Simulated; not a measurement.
**PHSe (triplet): wB97M-V, B2PLYP over vertical spin and charge gaps, def2-QZVPP**

How well do these functionals follow the top wave-function level for PHSe (triplet) over vertical spin and charge gaps?

Computed with an electronic-structure code, Gaussian basis. Level: def2-QZVPP, all electrons in the functionals, frozen cores in the correlation of double hybrids and RPA.

To be run: wB97M-V, B2PLYP, at charge 0, triplet; charge 0, singlet; charge 0, quintet; charge 1, doublet; charge 1, quartet.

10 further runs of the same task are left out: 10 set aside as unsound or not needed.

## 1. What is computed

The geometry is a PBE0/def2-TZVP stationary point (not a proven minimum). No spin-orbit coupling is included. The filled d shell of Se may be among the frozen orbitals whatever the setting's name suggests; the logs give the count.

3 atoms, charge 0, spin multiplicity 3.

Atoms are counted from 1 here; the program's logs count them from 0.

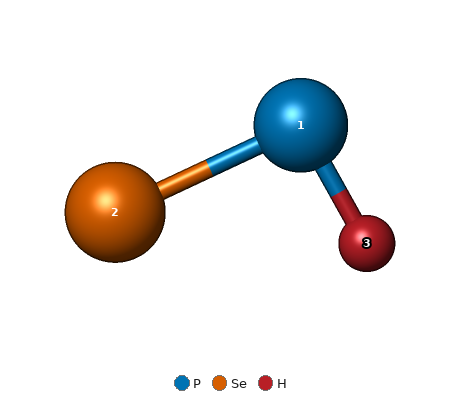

The geometry (phosphorus blue, selenium orange, hydrogen red); atoms are numbered from 1 in the order of the file.

No dispersion term is added; wB97M-V holds VV10 nonlocal correlation.

The geometry shown and the zero of energy belong to the point charge 0, triplet. The yardstick, RCCSD(T), and other wave-function levels (R restricted, U unrestricted, valence and pair active spaces) come from earlier runs.

## 2. wB97M-V, charge 0, triplet

Input file in.yaml:

```yaml
crystal:
  periodic: [false, false, false]
  atoms:
    - {symbol: P, position_ang: [0.000000, -0.082542, 1.533640]}
    - {symbol: Se, position_ang: [0.000000, 0.015344, -0.623292]}
    - {symbol: H, position_ang: [0.000000, 1.334500, 1.699071]}
basis:
  gaussian: {orbitals: "def2-QZVPP.json"}
magnetization: {spin_polarized: true, initial_magnetization: 2}
hamiltonian: {xc: {name: wB97M-V}}
output: {orbitals: {seedname: orbitals}}
```

The run is started by

```bash
dft run in.yaml --threads 1 --pin off --events-out ev --progress --plain --max-ram 2393MiB
```

What it wrote:

```text
Functional definition: wB97M-V
  name "wB97M-V"
  cite "Mardirossian & Head-Gordon, J. Chem. Phys. 144, 214110 (2016) doi:10.1063/1.4952647"
  cite "Becke, J. Chem. Phys. 107, 8554 (1997) doi:10.1063/1.475007"
  cite "Vydrov & Van Voorhis, J. Chem. Phys. 133, 244103 (2010) doi:10.1063/1.3521275"
  # Of w^i u^j: cxij and so on, Table III.
  parameter omega = 0.3/bohr
  parameter cx = 0.15
  parameter cx01 = 1.007
  parameter cx10 = 0.259
  parameter css00 = 0.443
  parameter css04 = -1.437
  parameter css10 = -4.535
  parameter css20 = -3.390
  parameter css43 = 4.278
  parameter cos00 = 1.000
  parameter cos10 = 1.358
  parameter cos20 = 2.924
  parameter cos21 = -8.812
  parameter cos60 = -1.390
  parameter cos61 = 9.142
  parameter b = 6.0
  parameter c = 0.01
  gx(w, u) = 1 - cx + cx01*u + cx10*w
  gss(w, u) = css00 + css04*u^4 + css10*w + css20*w^2 + css43*w^4*u^3
  gos(w, u) = cos00 + cos10*w + (cos20 + cos21*u)*w^2 + (cos60 + cos61*u)*w^6
  exchange = spin_sum(e_x_unif_sr(omega)*gx(b97_w, b97_u_x)) + cx*exact_x_sr(omega) + exact_x_lr(omega)
  correlation = spin_sum(e_c_pw_mod_same_spin*gss(b97_w, b97_u_same))
      + integral(e_c_pw_mod_opposite_spin*gos(b97_w_opposite, b97_u_opposite)) + vv10(b, c)
941 factors; their error is unknown
160 factors; integrals over basis functions are off by at most 4.7e-5 eV
mean field evaluation 1: about -74650.5526 eV, gradient 6.4e0 eV
mean field evaluation 2: about -74650.7730 eV, gradient 4.3e0 eV
mean field evaluation 4: about -74650.8662 eV, gradient 6.3e-1 eV
mean field evaluation 8: about -74651.0170 eV, gradient 1.3e-1 eV
mean field evaluation 16: about -74651.0175 eV, gradient 7.3e-4 eV
mean field -74651.01754285 eV, -2743.3742944226 hartree, gradient 3.7e-5 eV, S^2 2.007418; 1 other end points of the search recorded, 0 dependent functions left out
reference -74651.01757862 eV, -2743.3742957373 hartree; 26, 24 occupied and 163, 165 virtual orbitals, 941 factors
Total energy: -74651.01757862 eV, -2743.3742957373 hartree
```

Run time: 36 s. Hardware: 1 thread of Arm Neoverse V1, shared host; peak memory 0.6 GiB.

From the report: ⟨S²⟩ of the determinant 2.007 (pure triplet: 2.00).

## 3. wB97M-V, charge 0, singlet

Changes to in.yaml since step 2:

```diff
@@ -8,3 +8,3 @@
   gaussian: {orbitals: "def2-QZVPP.json"}
-magnetization: {spin_polarized: true, initial_magnetization: 2}
+magnetization: {spin_polarized: true, initial_magnetization: 0}
 hamiltonian: {xc: {name: wB97M-V}}
```

Launched as before.

What it wrote:

```text
Functional definition: wB97M-V
  name "wB97M-V"
  cite "Mardirossian & Head-Gordon, J. Chem. Phys. 144, 214110 (2016) doi:10.1063/1.4952647"
  cite "Becke, J. Chem. Phys. 107, 8554 (1997) doi:10.1063/1.475007"
  cite "Vydrov & Van Voorhis, J. Chem. Phys. 133, 244103 (2010) doi:10.1063/1.3521275"
  # Of w^i u^j: cxij and so on, Table III.
  parameter omega = 0.3/bohr
  parameter cx = 0.15
  parameter cx01 = 1.007
  parameter cx10 = 0.259
  parameter css00 = 0.443
  parameter css04 = -1.437
  parameter css10 = -4.535
  parameter css20 = -3.390
  parameter css43 = 4.278
  parameter cos00 = 1.000
  parameter cos10 = 1.358
  parameter cos20 = 2.924
  parameter cos21 = -8.812
  parameter cos60 = -1.390
  parameter cos61 = 9.142
  parameter b = 6.0
  parameter c = 0.01
  gx(w, u) = 1 - cx + cx01*u + cx10*w
  gss(w, u) = css00 + css04*u^4 + css10*w + css20*w^2 + css43*w^4*u^3
  gos(w, u) = cos00 + cos10*w + (cos20 + cos21*u)*w^2 + (cos60 + cos61*u)*w^6
  exchange = spin_sum(e_x_unif_sr(omega)*gx(b97_w, b97_u_x)) + cx*exact_x_sr(omega) + exact_x_lr(omega)
  correlation = spin_sum(e_c_pw_mod_same_spin*gss(b97_w, b97_u_same))
      + integral(e_c_pw_mod_opposite_spin*gos(b97_w_opposite, b97_u_opposite)) + vv10(b, c)
941 factors; their error is unknown
160 factors; integrals over basis functions are off by at most 4.7e-5 eV
mean field evaluation 1: about -74651.1059 eV, gradient 8.1e0 eV
mean field evaluation 2: about -74651.1075 eV, gradient 8.9e0 eV
mean field evaluation 4: about -74651.5700 eV, gradient 6.1e-1 eV
mean field evaluation 8: about -74651.7005 eV, gradient 1.2e-1 eV
mean field evaluation 16: about -74651.7005 eV, gradient 6.8e-5 eV
mean field evaluation 32: about -74651.7005 eV, gradient 2.3e-5 eV
mean field -74651.70053982 eV, -2743.3993940982 hartree, gradient 2.3e-5 eV, S^2 0.000000; 3 other end points of the search recorded, 0 dependent functions left out
reference -74651.70057615 eV, -2743.3993954334 hartree; 25, 25 occupied and 164, 164 virtual orbitals, 941 factors
Total energy: -74651.70057615 eV, -2743.3993954334 hartree
```

Run time: 71 s. Hardware: 1 thread of Arm Neoverse V1, shared host; peak memory 0.81 GiB.

From the report: ⟨S²⟩ of the determinant 0.000 (pure singlet: 0.00).

From charge 0, triplet: -0.683 eV.

## 4. wB97M-V, charge 0, quintet

Changes to in.yaml since step 3:

```diff
@@ -8,3 +8,3 @@
   gaussian: {orbitals: "def2-QZVPP.json"}
-magnetization: {spin_polarized: true, initial_magnetization: 0}
+magnetization: {spin_polarized: true, initial_magnetization: 4}
 hamiltonian: {xc: {name: wB97M-V}}
```

Same command.

What it wrote:

```text
Functional definition: wB97M-V
  name "wB97M-V"
  cite "Mardirossian & Head-Gordon, J. Chem. Phys. 144, 214110 (2016) doi:10.1063/1.4952647"
  cite "Becke, J. Chem. Phys. 107, 8554 (1997) doi:10.1063/1.475007"
  cite "Vydrov & Van Voorhis, J. Chem. Phys. 133, 244103 (2010) doi:10.1063/1.3521275"
  # Of w^i u^j: cxij and so on, Table III.
  parameter omega = 0.3/bohr
  parameter cx = 0.15
  parameter cx01 = 1.007
  parameter cx10 = 0.259
  parameter css00 = 0.443
  parameter css04 = -1.437
  parameter css10 = -4.535
  parameter css20 = -3.390
  parameter css43 = 4.278
  parameter cos00 = 1.000
  parameter cos10 = 1.358
  parameter cos20 = 2.924
  parameter cos21 = -8.812
  parameter cos60 = -1.390
  parameter cos61 = 9.142
  parameter b = 6.0
  parameter c = 0.01
  gx(w, u) = 1 - cx + cx01*u + cx10*w
  gss(w, u) = css00 + css04*u^4 + css10*w + css20*w^2 + css43*w^4*u^3
  gos(w, u) = cos00 + cos10*w + (cos20 + cos21*u)*w^2 + (cos60 + cos61*u)*w^6
  exchange = spin_sum(e_x_unif_sr(omega)*gx(b97_w, b97_u_x)) + cx*exact_x_sr(omega) + exact_x_lr(omega)
  correlation = spin_sum(e_c_pw_mod_same_spin*gss(b97_w, b97_u_same))
      + integral(e_c_pw_mod_opposite_spin*gos(b97_w_opposite, b97_u_opposite)) + vv10(b, c)
941 factors; their error is unknown
160 factors; integrals over basis functions are off by at most 4.7e-5 eV
mean field evaluation 1: about -74644.9406 eV, gradient 9.7e0 eV
mean field evaluation 2: about -74645.3244 eV, gradient 7.7e0 eV
mean field evaluation 4: about -74645.5298 eV, gradient 6.8e-1 eV
mean field evaluation 8: about -74645.5379 eV, gradient 8.6e-2 eV
mean field evaluation 16: about -74645.6661 eV, gradient 3.6e-3 eV
mean field evaluation 32: about -74645.6661 eV, gradient 1.1e-5 eV
mean field -74645.66610340 eV, -2743.1776326501 hartree, gradient 1.1e-5 eV, S^2 6.007923; 3 other end points of the search recorded, 0 dependent functions left out
reference -74645.66613668 eV, -2743.1776338734 hartree; 27, 23 occupied and 162, 166 virtual orbitals, 941 factors
Total energy: -74645.66613668 eV, -2743.1776338734 hartree
```

Wall time 73 s (1 thread of Arm Neoverse V1, shared host); peak memory 0.81 GiB.

From the report: ⟨S²⟩ of the determinant 6.008 (pure quintet: 6.00).

From charge 0, triplet: +5.351 eV.

## 5. wB97M-V, charge 1, doublet

Changes to in.yaml since step 4:

```diff
@@ -8,3 +8,4 @@
   gaussian: {orbitals: "def2-QZVPP.json"}
-magnetization: {spin_polarized: true, initial_magnetization: 4}
+total_charge: 1
+magnetization: {spin_polarized: true, initial_magnetization: 1}
 hamiltonian: {xc: {name: wB97M-V}}
```

Same command.

What it wrote:

```text
Functional definition: wB97M-V
  name "wB97M-V"
  cite "Mardirossian & Head-Gordon, J. Chem. Phys. 144, 214110 (2016) doi:10.1063/1.4952647"
  cite "Becke, J. Chem. Phys. 107, 8554 (1997) doi:10.1063/1.475007"
  cite "Vydrov & Van Voorhis, J. Chem. Phys. 133, 244103 (2010) doi:10.1063/1.3521275"
  # Of w^i u^j: cxij and so on, Table III.
  parameter omega = 0.3/bohr
  parameter cx = 0.15
  parameter cx01 = 1.007
  parameter cx10 = 0.259
  parameter css00 = 0.443
  parameter css04 = -1.437
  parameter css10 = -4.535
  parameter css20 = -3.390
  parameter css43 = 4.278
  parameter cos00 = 1.000
  parameter cos10 = 1.358
  parameter cos20 = 2.924
  parameter cos21 = -8.812
  parameter cos60 = -1.390
  parameter cos61 = 9.142
  parameter b = 6.0
  parameter c = 0.01
  gx(w, u) = 1 - cx + cx01*u + cx10*w
  gss(w, u) = css00 + css04*u^4 + css10*w + css20*w^2 + css43*w^4*u^3
  gos(w, u) = cos00 + cos10*w + (cos20 + cos21*u)*w^2 + (cos60 + cos61*u)*w^6
  exchange = spin_sum(e_x_unif_sr(omega)*gx(b97_w, b97_u_x)) + cx*exact_x_sr(omega) + exact_x_lr(omega)
  correlation = spin_sum(e_c_pw_mod_same_spin*gss(b97_w, b97_u_same))
      + integral(e_c_pw_mod_opposite_spin*gos(b97_w_opposite, b97_u_opposite)) + vv10(b, c)
941 factors; their error is unknown
160 factors; integrals over basis functions are off by at most 4.7e-5 eV
mean field evaluation 1: about -74642.0583 eV, gradient 1.0e1 eV
mean field evaluation 2: about -74642.3884 eV, gradient 8.7e0 eV
mean field evaluation 4: about -74642.7138 eV, gradient 1.1e0 eV
mean field evaluation 8: about -74642.7736 eV, gradient 1.2e-1 eV
mean field evaluation 16: about -74642.9032 eV, gradient 1.3e-2 eV
mean field evaluation 32: about -74642.8548 eV, gradient 8.5e-1 eV
mean field -74642.90325885 eV, -2743.0760999859 hartree, gradient 3.9e-5 eV, S^2 0.783713; 3 other end points of the search recorded, 0 dependent functions left out
reference -74642.90329858 eV, -2743.0761014459 hartree; 25, 24 occupied and 164, 165 virtual orbitals, 941 factors
Total energy: -74642.90329858 eV, -2743.0761014459 hartree
```

Wall time 42 s (1 thread of Arm Neoverse V1, shared host); peak memory 0.59 GiB.

From the report: ⟨S²⟩ of the determinant 0.784 (pure doublet: 0.75).

From charge 0, triplet: +8.114 eV.

## 6. wB97M-V, charge 1, quartet

Changes to in.yaml since step 5:

```diff
@@ -9,3 +9,3 @@
 total_charge: 1
-magnetization: {spin_polarized: true, initial_magnetization: 1}
+magnetization: {spin_polarized: true, initial_magnetization: 3}
 hamiltonian: {xc: {name: wB97M-V}}
```

Launched as before.

What it wrote:

```text
Functional definition: wB97M-V
  name "wB97M-V"
  cite "Mardirossian & Head-Gordon, J. Chem. Phys. 144, 214110 (2016) doi:10.1063/1.4952647"
  cite "Becke, J. Chem. Phys. 107, 8554 (1997) doi:10.1063/1.475007"
  cite "Vydrov & Van Voorhis, J. Chem. Phys. 133, 244103 (2010) doi:10.1063/1.3521275"
  # Of w^i u^j: cxij and so on, Table III.
  parameter omega = 0.3/bohr
  parameter cx = 0.15
  parameter cx01 = 1.007
  parameter cx10 = 0.259
  parameter css00 = 0.443
  parameter css04 = -1.437
  parameter css10 = -4.535
  parameter css20 = -3.390
  parameter css43 = 4.278
  parameter cos00 = 1.000
  parameter cos10 = 1.358
  parameter cos20 = 2.924
  parameter cos21 = -8.812
  parameter cos60 = -1.390
  parameter cos61 = 9.142
  parameter b = 6.0
  parameter c = 0.01
  gx(w, u) = 1 - cx + cx01*u + cx10*w
  gss(w, u) = css00 + css04*u^4 + css10*w + css20*w^2 + css43*w^4*u^3
  gos(w, u) = cos00 + cos10*w + (cos20 + cos21*u)*w^2 + (cos60 + cos61*u)*w^6
  exchange = spin_sum(e_x_unif_sr(omega)*gx(b97_w, b97_u_x)) + cx*exact_x_sr(omega) + exact_x_lr(omega)
  correlation = spin_sum(e_c_pw_mod_same_spin*gss(b97_w, b97_u_same))
      + integral(e_c_pw_mod_opposite_spin*gos(b97_w_opposite, b97_u_opposite)) + vv10(b, c)
941 factors; their error is unknown
160 factors; integrals over basis functions are off by at most 4.7e-5 eV
mean field evaluation 1: about -74640.4646 eV, gradient 9.1e0 eV
mean field evaluation 2: about -74640.7975 eV, gradient 4.9e0 eV
mean field evaluation 4: about -74640.8945 eV, gradient 5.1e-1 eV
mean field evaluation 8: about -74640.9023 eV, gradient 8.1e-2 eV
mean field evaluation 16: about -74641.0299 eV, gradient 1.1e-3 eV
mean field -74641.02994779 eV, -2743.0072570741 hartree, gradient 3.2e-5 eV, S^2 3.757121; 1 other end points of the search recorded, 0 dependent functions left out
reference -74641.02998723 eV, -2743.0072585234 hartree; 26, 23 occupied and 163, 166 virtual orbitals, 941 factors
Total energy: -74641.02998723 eV, -2743.0072585234 hartree
```

Wall time 61 s (1 thread of Arm Neoverse V1, shared host); peak memory 0.8 GiB.

From the report: ⟨S²⟩ of the determinant 3.757 (pure quartet: 3.75).

From charge 0, triplet: +9.988 eV.

(Part 1 of 2 ends here.)
